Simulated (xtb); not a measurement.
# C2H4Cl2 (1,1-dichloroethane): GFN1-xTB

Wanted: a geometry optimisation of C2H4Cl2 (1,1-dichloroethane). 

The results are computed with xtb 6.7.1 later snapshot.

3 further runs of the same task are left out: 1 that didn't finish, 2 set aside as unsound or not needed.

**The experiment to reproduce.**

From NIST CCCBDB, for the gas: dipole moment 2.06 D.

The runs below are set against these values where they give the same quantity.

## 1. The molecule

The species is C2H4Cl2 (8 atoms), meant as a singlet with charge 0. As SMILES, `CC(Cl)Cl`. Geometry: relaxed at PBE0-D4/def2-TZVP. The run starts from this shape.

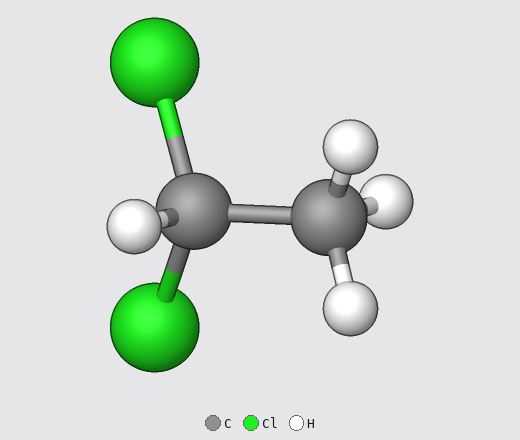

Viewed from a chosen angle; carbon grey, chlorine green, hydrogen white.

## 2. A geometry optimisation at GFN1-xTB

mol.coord reads:

```
$coord
      0.402549459068      1.508228214586     -0.004006219384  c
     -0.351356778352     -1.219667035356      0.248990314181  c
      2.093438600860     -3.242184214759     -0.852209790422  cl
     -3.207885685597     -1.828706868062     -1.409187668395  cl
      0.736180606370      1.980055033383     -1.981283355364  h
     -1.101823714224      2.713344358783      0.729415386844  h
      2.129967006849      1.851667040476      1.069074760485  h
     -0.701050597714     -1.762717631790      2.199187674794  h
$end
```

Launch:

```
$ xtb mol.coord --gfn 1 -o vtight > xtb.out 2> xtb.err
```

The program printed:

```text
* xtb version 6.7.1
[...]
          :  # basis functions                  36          :
[...]
          :  # electrons                        26          :
[...]
          :  Hamiltonian                  GFN1-xTB          :
[...]
          :  net charge                          0          :
          :  unpaired electrons                  0          :
[...]
   *** convergence criteria satisfied after 10 iterations ***
[...]
   *** GEOMETRY OPTIMIZATION CONVERGED AFTER 6 ITERATIONS ***
[...]
   *** convergence criteria satisfied after 3 iterations ***
[...]
         ::                     SUMMARY                     ::
         :::::::::::::::::::::::::::::::::::::::::::::::::::::
         :: total energy             -14.888691671845 Eh    ::
         :: gradient norm              0.000010491805 Eh/a0 ::
         :: HOMO-LUMO gap              6.314432607898 eV    ::
         ::.................................................::
         :: SCC energy               -14.978207750666 Eh    ::
         :: -> electrostatic           0.007238912201 Eh    ::
         :: repulsion energy           0.092268444573 Eh    ::
         :: dispersion energy         -0.002752365753 Eh    ::
         :: halogen bond corr.         0.000000000000 Eh    ::
         :: add. restraining           0.000000000000 Eh    ::
         :: total charge              -0.000000000000 e     ::
         :::::::::::::::::::::::::::::::::::::::::::::::::::::
[...]
        13        2.0000           -0.4566611             -12.4264 (HOMO)
        14                         -0.2246100              -6.1119 (LUMO)
[...]
     #   Z sym  total        # sym  WBO       # sym  WBO       # sym  WBO
 ---------------------------------------------------------------------------
     1   6      3.993 --     2      1.030     5      0.985     6      0.980
                             7      0.980
     2   6      3.921 --     1      1.030     8      0.988     3      0.951
                             4      0.951
     3  17      1.035 --     2      0.951
     4  17      1.035 --     2      0.951
     5   1      1.011 --     1      0.985
     6   1      1.008 --     1      0.980
     7   1      1.008 --     1      0.980
     8   1      1.025 --     2      0.988
 ---------------------------------------------------------------------------
[...]
          | TOTAL ENERGY              -14.888691671845 Eh   |
          | GRADIENT NORM               0.000010491805 Eh/α |
          | HOMO-LUMO GAP               6.314432607898 eV   |
           -------------------------------------------------
[...]
```

Standard error:

```text
normal termination of xtb
```

It took 0.063 s on 1 thread of Arm Neoverse V1, shared host.

Step by step:

```
step  energy from the first frame kept (eV)
   0                                 0.0000
   1                                -0.0052
   2                                -0.0057
   3                                -0.0058
   4                                -0.0058
   5                                -0.0058
```

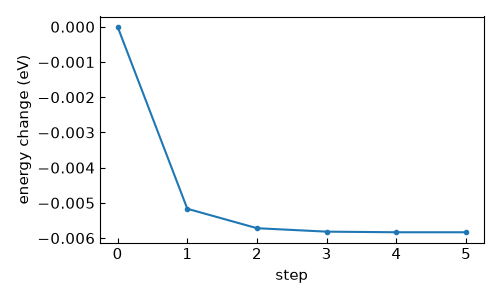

Energy along the run.

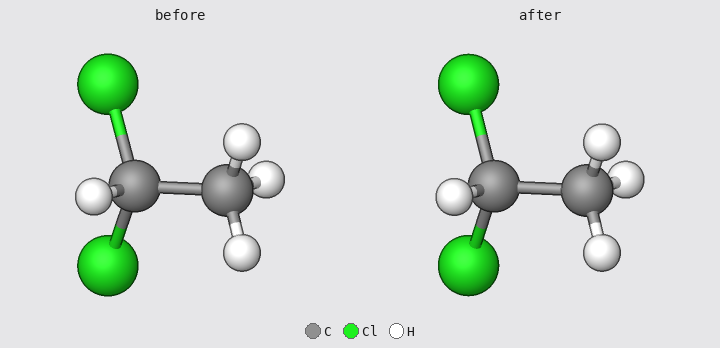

Before and after, at one scale.

After the run. Bond lengths: C1–C2 1.513 Å, C2–Cl3 1.773 Å, C2–Cl4 1.773 Å, C1–H5 1.089 Å, C1–H6 1.090 Å, C1–H7 1.090 Å, C2–H8 1.092 Å. Some angles: C1–C2–Cl3 110.2°, C1–C2–Cl4 110.2°, Cl3–C2–Cl4 110.3°, C1–C2–H8 111.2°, Cl3–C2–H8 107.5°, Cl4–C2–H8 107.5°, C2–C1–H5 110.2°, C2–C1–H6 109.7°, C2–C1–H7 109.7°, H5–C1–H6 109.0°.

## 3. Results

At GFN1-xTB:

| quantity | value |
| --- | --- |
| total energy at the end | -14.88869 Eh |
| dipole moment | 2.21 D |
| HOMO energy | -12.43 eV |
| LUMO energy | -6.11 eV |
| HOMO–LUMO gap | 6.31 eV |
| dispersion energy | -7.23 kJ/mol |

**Reading.** At the final geometry: Bond lengths: C1–C2 1.513 Å, C2–Cl3 1.773 Å, C2–Cl4 1.773 Å, C1–H5 1.089 Å, C1–H6 1.090 Å, C1–H7 1.090 Å, C2–H8 1.092 Å. Some angles: C1–C2–Cl3 110.2°, C1–C2–Cl4 110.2°, Cl3–C2–Cl4 110.3°, C1–C2–H8 111.2°, Cl3–C2–H8 107.5°, Cl4–C2–H8 107.5°, C2–C1–H5 110.2°, C2–C1–H6 109.7°, C2–C1–H7 109.7°, H5–C1–H6 109.0°. The optimisation took 6 steps and changed the energy by -0.006 eV. Mulliken charges run from -0.14 on Cl3 to +0.19 on C2. The measured dipole moment is 2.06 D (NIST CCCBDB); the computed value is 0.15 D (7 %) too high.
